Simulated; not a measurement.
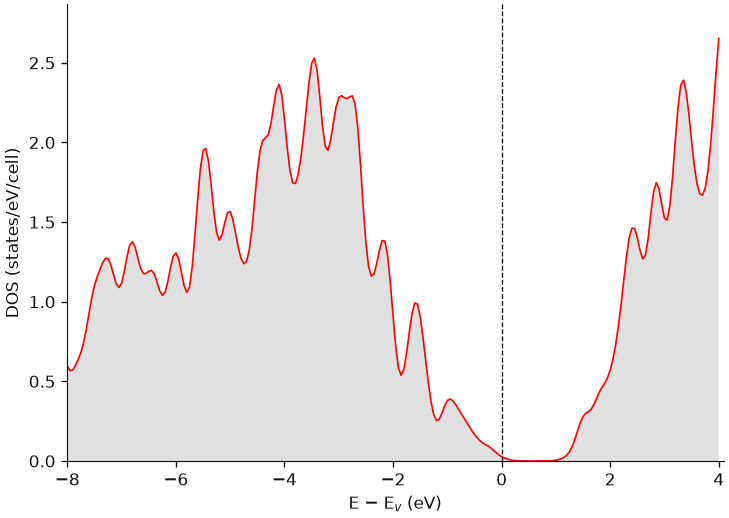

Density of states. Energies are counted from the top of the valence band. The curve is built from the levels of the k mesh with Gaussians 0.3 eV wide, which also blur the band edges.

Calculation on BP, space group P6_3mc, 4 atoms in the cell.

Method: DFT, r2SCAN, plane waves, PAW, no spin polarisation, 12×12×6 k mesh, 500 eV cutoff.

> Is there a gap at the Fermi level, and how wide?

There is a gap; over the k points computed it is 1.19 eV (indirect; the smallest direct gap is 2.90 eV).

Run time: the r2SCAN single point behind this (4 atoms in its input) took 12 s (wall time) on 2 threads of Arm Neoverse N1, with a peak memory of 0.44 GiB. The host was shared, and the program was a development build.
